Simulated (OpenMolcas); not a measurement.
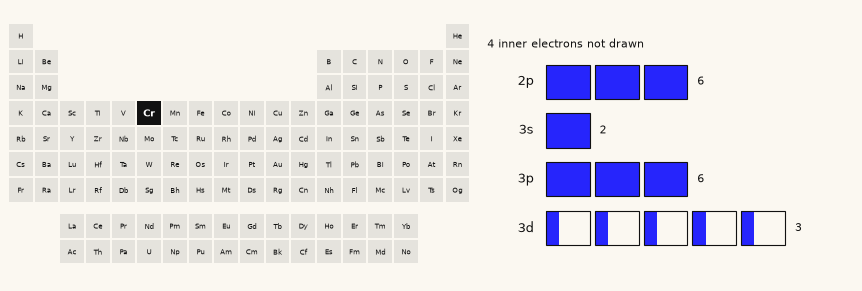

Fig. 1: Left, the place of chromium in the periodic table; right, the outer shells of the leading configuration of the lowest level: a box for each of the 2l + 1 orbitals, shaded by the share of the shell that is filled, with the electron count at the right.

Multiconfigurational calculation, with input and output: Cr³⁺

System: Cr³⁺, among 6 point charges of −2 e at 1.91 Å, octahedron (Oh), whose field is part of the energies.
Method: state-averaged CASSCF, active space 3 electrons in the shell 3d, basis ANO-RCC-VTZP, DKH2 scalar Hamiltonian, spin-orbit coupling by RASSI with atomic mean-field integrals (OpenMolcas).

## Input
```
&GATEWAY
Coord
1

Cr 0.0 0.0 0.0
Basis=ANO-RCC-VTZP
Group=XYZ
NoMove
AngMom=0.0 0.0 0.0
AMFI
XField
3 Angstrom 0
1.910000 0.000000 0.000000 -2.000000
0.000000 1.910000 0.000000 -2.000000
0.000000 0.000000 1.910000 -2.000000
&SEWARD
&RASSCF
FileOrb=start.orb
Symmetry=1
Spin=4
nActEl=3 0 0
Inactive=3 6
Ras2=5 0
CIRoot=10 10 1
SDav=10
CIMx=300
Iter=120 100
PrWF=0.3
OrbListing=Nothing
MaxOrb=0
>>> COPY $Project.JobIph JOB001
&RASSCF
FileOrb=start.orb
Symmetry=1
Spin=2
nActEl=3 0 0
Inactive=3 6
Ras2=5 0
CIRoot=40 40 1
SDav=40
CIMx=300
Iter=120 100
PrWF=0.3
OrbListing=Nothing
MaxOrb=0
>>> COPY $Project.JobIph JOB002
&RASSI
NrOfJobIphs=2 10 40
1 2 3 4 5 6 7 8 9 10
1 2 3 4 5 6 7 8 9 10 11 12 13 14 15 16 17 18 19 20 21 22 23 24 25 26 27
28 29 30 31 32 33 34 35 36 37 38 39 40
IphNames
JOB001
JOB002
EJob
SpinOrbit
DIPRint=1.0
SOCoupling=1000.0
Subsets=2
Property=9
'ANGMOM' 1 'ANGMOM' 2 'ANGMOM' 3 'MLTPL  1' 1 'MLTPL  1' 2 'MLTPL  1' 3
'AMFI' 1 'AMFI' 2 'AMFI' 3
SOProperty=3
'ANGMOM' 1 'ANGMOM' 2 'ANGMOM' 3
```

The file start.orb holds starting orbitals from an earlier step. A driver script formed the levels outside the program, from RASSI's spin-orbit matrix and the active-space energies, averaged over the components of each term or state.

Hardware: 1 CPU thread, shared host.

Run as:
```bash
OMP_NUM_THREADS=1 MOLCAS_MEM=1689 MOLCAS_PROJECT=a pymolcas a.inp > a.log  # once for each step of the input, in one work folder
```

## Output (extracts)
```
--- SEWARD ---
Basis set label: CR.ANO-RCC...6S5P3D2F1G.

      Electronic valence basis set:
      ------------------
      Associated Effective Charge  24.000000 au
      Associated Actual Charge     24.000000 au
      Nuclear Model: Point charge

      Shell  nPrim  nBasis  Cartesian Spherical Contaminant
         s      21       6        X
         p      15       5        X
         d      10       3                 X
         f       6       2                 X
         g       4       1                 X
                  Relativistic Douglas-Kroll-Hess integrals:
                    - DKH order of Hamiltonian: 2
                    - DKH order of Properties : 0
                  Atomic mean-field integrals
--- RASSCF ---
Wave function specifications:
      -----------------------------

      Number of closed shell electrons          18
      Number of electrons in active shells       3
      Max number of holes in RAS1 space          0
      Max nr of electrons in RAS3 space          0
      Number of inactive orbitals                9
      Number of active orbitals                  5
      Number of secondary orbitals              45
      Spin quantum number                      1.5
      State symmetry                             1
Orbital specifications:
      -----------------------

      Symmetry species                           1   2
                                                ag  au
      Frozen orbitals                            0   0
      Inactive orbitals                          3   6
      Active orbitals                            5   0
      RAS1 orbitals                              0   0
      RAS2 orbitals                              5   0
      RAS3 orbitals                              0   0
      Secondary orbitals                        22  23
      Deleted orbitals                           0   0
      Number of basis functions                 30  29
      Number of CSFs                            10
      Number of root(s) required                10
      Iter CI   SX   CI       RASSCF       Energy    max ROT     max BLB   max BLB  Level Ln srch  Step   QN
          iter iter root      energy       change     param      element    value   shift minimum  type update
 Nr of preliminary CI iterations:   1
      Total energies have been shifted. Add                -1000.00 au
        1   1   10    0   -57.48033072    0.00E+00  -2.30E-01*   5  11 2 -3.82E-01*  0.20   0.00    SX    NO
        2   1   10    0   -57.71127687   -2.31E-01* -2.45E-02    6  12 2  1.81E-01*  0.46   0.00    SX    NO
        3   1   10    0   -57.72829646   -1.70E-02* -1.50E-02    6  12 2 -3.16E-02*  0.39   0.00    SX    NO
        4   1    9    0   -57.72949435   -1.20E-03* -3.04E-03    6  12 2  1.49E-02*  0.41   0.00    SX    NO
        5   1    8    0   -57.72960600   -1.12E-04* -9.58E-04    5  11 2 -3.27E-03*  0.41   0.78    QN   YES
        6   1    7    0   -57.72961702   -1.10E-05*  8.47E-05    3  10 1  2.20E-04*  0.41   1.03    QN   YES
        7   1    6    0   -57.72961710   -8.32E-08*  2.16E-05    3  10 1  7.07E-05   0.41   1.29    QN   YES
        8   1    3    0   -57.72961711   -5.22E-09  -5.83E-07    4   7 2 -2.45E-06   0.41   1.01    QN   YES
      Convergence after  8 iterations
        9   1    3    0   -57.72961711   -1.02E-11  -5.83E-07    4  13 2  5.52E-07   0.41   1.01    QN   YES
      Natural orbitals and occupation numbers for root  1
      sym 1:   1.000000   1.000000   0.000000   1.000000   0.000000
      Natural orbitals and occupation numbers for root  2
      sym 1:   0.000044   0.999956   0.000044   1.000000   0.999956
      Natural orbitals and occupation numbers for root  3
      sym 1:   1.000000   0.862956   0.137044   0.137044   0.862956
::    RASSCF root number  1 Total energy:  -1057.78214249
::    RASSCF root number  2 Total energy:  -1057.75834150
::    RASSCF root number  3 Total energy:  -1057.75834150
::    RASSCF root number  4 Total energy:  -1057.75834150
::    RASSCF root number  5 Total energy:  -1057.74028107
::    RASSCF root number  6 Total energy:  -1057.74028107
::    RASSCF root number  7 Total energy:  -1057.74028107
::    RASSCF root number  8 Total energy:  -1057.67272029
::    RASSCF root number  9 Total energy:  -1057.67272029
::    RASSCF root number 10 Total energy:  -1057.67272029
--- RASSCF ---
Wave function specifications:
      -----------------------------

      Number of closed shell electrons          18
      Number of electrons in active shells       3
      Max number of holes in RAS1 space          0
      Max nr of electrons in RAS3 space          0
      Number of inactive orbitals                9
      Number of active orbitals                  5
      Number of secondary orbitals              45
      Spin quantum number                      0.5
      State symmetry                             1
Orbital specifications:
      -----------------------

      Symmetry species                           1   2
                                                ag  au
      Frozen orbitals                            0   0
      Inactive orbitals                          3   6
      Active orbitals                            5   0
      RAS1 orbitals                              0   0
      RAS2 orbitals                              5   0
      RAS3 orbitals                              0   0
      Secondary orbitals                        22  23
      Deleted orbitals                           0   0
      Number of basis functions                 30  29
      Number of CSFs                            40
      Number of root(s) required                40
      Iter CI   SX   CI       RASSCF       Energy    max ROT     max BLB   max BLB  Level Ln srch  Step   QN
          iter iter root      energy       change     param      element    value   shift minimum  type update
 Nr of preliminary CI iterations:   1
      Total energies have been shifted. Add                -1000.00 au
        1   1    8    0   -57.61377076    0.00E+00   1.80E-02    4  12 1 -1.25E-02*  0.40   0.00    SX    NO
        2   1    9    0   -57.61471670   -9.46E-04* -1.06E-03    6  10 2 -1.10E-02*  0.38   0.00    SX    NO
        3   1    8    0   -57.61477848   -6.18E-05* -1.17E-03    3  10 2 -1.21E-03*  0.39   0.00    SX    NO
        4   1    7    0   -57.61478363   -5.15E-06* -9.66E-05    6  10 2 -9.73E-04*  0.39   0.00    SX    NO
        5   1    7    0   -57.61478409   -4.59E-07* -8.81E-05    3  10 2 -1.15E-04*  0.39   0.88    QN   YES
        6   1    6    0   -57.61478414   -4.58E-08*  1.55E-05    4  12 1 -1.17E-05   0.39   1.14    QN   YES
        7   1    3    0   -57.61478414   -9.88E-10  -1.38E-07    5   8 2  8.05E-07   0.39   1.01    QN   YES
      Convergence after  7 iterations
        8   1    3    0   -57.61478414   -4.55E-13  -1.38E-07    5  14 2 -1.77E-07   0.39   1.01    QN   YES
      Natural orbitals and occupation numbers for root  1
      sym 1:   0.915542   0.061439   0.096418   0.925343   1.001258
      Natural orbitals and occupation numbers for root  2
      sym 1:   0.979220   0.096418   0.061439   0.969419   0.893504
      Natural orbitals and occupation numbers for root  3
      sym 1:   0.959190   0.144784   0.094651   0.872321   0.929054
::    RASSCF root number  1 Total energy:  -1057.69212689
::    RASSCF root number  2 Total energy:  -1057.69212689
::    RASSCF root number  3 Total energy:  -1057.68874366
::    RASSCF root number  4 Total energy:  -1057.68874366
::    RASSCF root number  5 Total energy:  -1057.68874366
::    RASSCF root number  6 Total energy:  -1057.67917637
::    RASSCF root number  7 Total energy:  -1057.67227195
::    RASSCF root number  8 Total energy:  -1057.67227195
::    RASSCF root number  9 Total energy:  -1057.67227195
::    RASSCF root number 10 Total energy:  -1057.65940872
::    RASSCF root number 11 Total energy:  -1057.65940872
::    RASSCF root number 12 Total energy:  -1057.65940872
::    RASSCF root number 13 Total energy:  -1057.65791803
::    RASSCF root number 14 Total energy:  -1057.65791803
::    RASSCF root number 15 Total energy:  -1057.65791803
::    RASSCF root number 16 Total energy:  -1057.64902649
::    RASSCF root number 17 Total energy:  -1057.64902649
::    RASSCF root number 18 Total energy:  -1057.63921349
::    RASSCF root number 19 Total energy:  -1057.63921349
::    RASSCF root number 20 Total energy:  -1057.63921349
::    RASSCF root number 21 Total energy:  -1057.63326120
::    RASSCF root number 22 Total energy:  -1057.63326120
::    RASSCF root number 23 Total energy:  -1057.63326120
::    RASSCF root number 24 Total energy:  -1057.62616755
::    RASSCF root number 25 Total energy:  -1057.62616755
::    RASSCF root number 26 Total energy:  -1057.62616755
::    RASSCF root number 27 Total energy:  -1057.61070992
::    RASSCF root number 28 Total energy:  -1057.61070992
::    RASSCF root number 29 Total energy:  -1057.57494930
::    RASSCF root number 30 Total energy:  -1057.57161652
--- RASSI ---
SPIN-FREE ENERGIES:
  (Shifted by EMIN (a.u.) =      -1057.7821424893)

 SF State       Relative EMIN(au)   Rel lowest level(eV)    D:o, cm**(-1)      L_eff

     1             0.0000000000        0.0000000000              0.0000         3.0
     2             0.0238009877        0.6476578703           5223.7130         3.0
     3             0.0238009877        0.6476578703           5223.7130         3.0
     4             0.0238009877        0.6476578703           5223.7130         3.0
     5             0.0418614212        1.1391073022           9187.5200         3.0
     6             0.0418614212        1.1391073022           9187.5200         3.0
     7             0.0418614212        1.1391073022           9187.5200         3.0
    11             0.0900155960        2.4494491510          19756.1397         4.0
    12             0.0900155960        2.4494491510          19756.1397         4.0
    13             0.0933988333        2.5415117291          20498.6745         4.1
    14             0.0933988333        2.5415117291          20498.6745         4.1
    15             0.0933988333        2.5415117291          20498.6745         4.1
    16             0.1029661232        2.8018509492          22598.4519         4.0
     8             0.1094222030        2.9775298309          24015.3977         1.1
     9             0.1094222030        2.9775298309          24015.3977         1.1
    10             0.1094222030        2.9775298309          24015.3977         1.1
    17             0.1098705364        2.9897296039          24113.7955         3.8
    18             0.1098705364        2.9897296039          24113.7955         3.8
    19             0.1098705364        2.9897296039          24113.7955         3.8
    20             0.1227337652        3.3397558899          26936.9479         4.5
    21             0.1227337652        3.3397558899          26936.9479         4.5
    22             0.1227337652        3.3397558899          26936.9479         4.5
    23             0.1242244592        3.3803197412          27264.1174         3.9
    24             0.1242244592        3.3803197412          27264.1174         3.9
    25             0.1242244592        3.3803197412          27264.1174         3.9
    26             0.1331159993        3.6222708719          29215.5849         3.9
    27             0.1331159993        3.6222708719          29215.5849         3.9
    28             0.1429289990        3.8892961974          31369.2894         3.5
    29             0.1429289990        3.8892961974          31369.2894         3.5
    30             0.1429289990        3.8892961974          31369.2894         3.5
    31             0.1488812888        4.0512662545          32675.6660         4.7
    32             0.1488812888        4.0512662545          32675.6660         4.7
    33             0.1488812888        4.0512662545          32675.6660         4.7
    34             0.1559749380        4.2442942840          34232.5420         3.2
    35             0.1559749380        4.2442942840          34232.5420         3.2
    36             0.1559749380        4.2442942840          34232.5420         3.2
    37             0.1714325721        4.6649179355          37625.1006         3.6
    38             0.1714325721        4.6649179355          37625.1006         3.6
    39             0.2071931883        5.6380138742          45473.6486         3.0
    40             0.2105259669        5.7287034007          46205.1090         3.0
Eigenvalues of complex Hamiltonian:
   -----------------------------------
  (Shifted by EMIN (a.u.) =      -1057.7821424893)

 SO State       Relative EMIN(au)   Rel lowest level(eV)    D:o, cm**(-1)     J-value

     1            -0.0001515040        0.0000000000              0.0000         2.6
     2            -0.0001515040        0.0000000000              0.0000         2.7
     3            -0.0001515040        0.0000000000              0.0000         2.7
     4            -0.0001515040        0.0000000000              0.0000         2.6
     5             0.0232241094        0.6360828448           5130.3541         2.5
     6             0.0232241094        0.6360828448           5130.3541         2.5
     7             0.0235582948        0.6451764943           5203.6994         2.7
     8             0.0235582948        0.6451764943           5203.6994         2.7
     9             0.0235582948        0.6451764943           5203.6994         2.6
    10             0.0235582948        0.6451764943           5203.6994         2.7
    11             0.0239114648        0.6547867388           5281.2112         2.6
    12             0.0239114648        0.6547867388           5281.2112         2.6
    13             0.0239114648        0.6547867388           5281.2112         3.0
    14             0.0239114648        0.6547867388           5281.2112         3.0
    15             0.0240695202        0.6590876454           5315.9004         2.9
    16             0.0240695202        0.6590876454           5315.9004         2.9
    17             0.0409205914        1.1176286528           9014.2830         2.3
    18             0.0409205914        1.1176286528           9014.2830         2.3
    19             0.0410554196        1.1212975157           9043.8744         2.4
    20             0.0410554196        1.1212975157           9043.8744         2.4
    21             0.0410554196        1.1212975157           9043.8744         2.5
    22             0.0410554196        1.1212975157           9043.8744         2.5
    23             0.0425244566        1.1612720470           9366.2907         3.5
    24             0.0425244566        1.1612720470           9366.2907         3.5
    25             0.0425244566        1.1612720470           9366.2907         2.6
    26             0.0425244566        1.1612720470           9366.2907         2.6
    27             0.0433818600        1.1846031840           9554.4690         3.4
    28             0.0433818600        1.1846031840           9554.4690         3.4
    29             0.0898299626        2.4485204432          19748.6492         3.3
    30             0.0898299626        2.4485204432          19748.6492         3.3
    31             0.0898299626        2.4485204432          19748.6492         2.9
    32             0.0898299626        2.4485204432          19748.6492         2.9
    33             0.0932172749        2.5406939065          20492.0783         3.6
    34             0.0932172749        2.5406939065          20492.0783         3.6
    35             0.0932172749        2.5406939064          20492.0783         3.3
    36             0.0932172749        2.5406939064          20492.0783         3.3
    37             0.0937041150        2.5539414998          20598.9274         3.1
    38             0.0937041150        2.5539414998          20598.9274         3.1
    39             0.1031636117        2.8113475186          22675.0469         3.4
    40             0.1031636117        2.8113475186          22675.0469         3.4
    41             0.1083119153        2.9514399956          23804.9690         0.6
Weights of the five most important spin-orbit-free states for each spin-orbit state.

 SO State  Total energy (au)           Spin-free states, spin, and weights
 -------------------------------------------------------------------------------------------------------
    1        -0.000152       1 1.5  0.9947    2 1.5  0.0019    3 1.5  0.0018    4 1.5  0.0013   17 0.5  0.0002
    2        -0.000152       1 1.5  0.9947    4 1.5  0.0020    3 1.5  0.0019    2 1.5  0.0011   18 0.5  0.0001
    3        -0.000152       1 1.5  0.9947    4 1.5  0.0027    2 1.5  0.0013    3 1.5  0.0011   18 0.5  0.0001
    4        -0.000152       1 1.5  0.9947    2 1.5  0.0024    3 1.5  0.0019    4 1.5  0.0007   17 0.5  0.0001
    5         0.023224       3 1.5  0.3327    4 1.5  0.3327    2 1.5  0.3327    5 1.5  0.0006    6 1.5  0.0006
    6         0.023224       3 1.5  0.3327    4 1.5  0.3327    2 1.5  0.3327    6 1.5  0.0006    5 1.5  0.0006
    7         0.023558       4 1.5  0.5330    2 1.5  0.3603    3 1.5  0.0949    1 1.5  0.0049    7 1.5  0.0023
    8         0.023558       4 1.5  0.5627    2 1.5  0.2347    3 1.5  0.1908    1 1.5  0.0049    5 1.5  0.0024
    9         0.023558       3 1.5  0.4680    2 1.5  0.4241    4 1.5  0.0961    1 1.5  0.0049    7 1.5  0.0026
   10         0.023558       3 1.5  0.5639    2 1.5  0.2985    4 1.5  0.1258    1 1.5  0.0049    6 1.5  0.0023
   11         0.023911       4 1.5  0.4195    3 1.5  0.4193    2 1.5  0.1523    7 1.5  0.0042    5 1.5  0.0020
   12         0.023911       4 1.5  0.4201    3 1.5  0.4186    2 1.5  0.1524    7 1.5  0.0042    6 1.5  0.0020
```

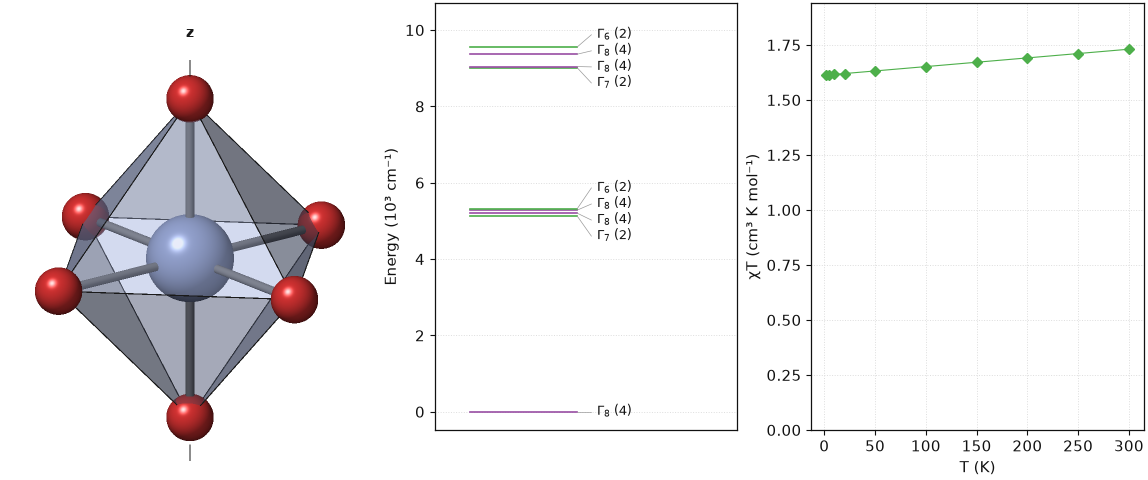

Fig. 2: Cr³⁺ (3d³) among 6 point charges of −2 e at 1.91 Å, arranged as: octahedron (Oh), with its levels and susceptibility. Labels give the representation in O, Td, D4 or D3 as the site allows (double group for half-integer spin) where it could be assigned and, in brackets, the degeneracy; spin-free states, where drawn, share the zero of the spin-orbit levels. Powder susceptibility by Van Vleck's formula. The ground level is Γ₈, 4-fold degenerate, 100 % from states of spin multiplicity 4. The next level lies at 5,130 cm⁻¹ (Γ₇). χT is 1.61 cm³ K mol⁻¹ at 2 K and 1.73 at 300 K, an effective moment of 3.72 μB.

## Key numbers

| quantity | value |
| --- | --- |
| outcome | converged |
| energy of the lowest spin-free term | −1057.78214 hartree |
| energy of the lowest spin-orbit level | −1057.78229 hartree |
| largest spread among components of a term | 0.0 cm⁻¹ |
| wall time | 12 s |

## Remarks

Without dynamic correlation the splittings between terms come out too large, often by 20 to 50 %. Limits: point charges lack covalency, field too small at true ligand charges.
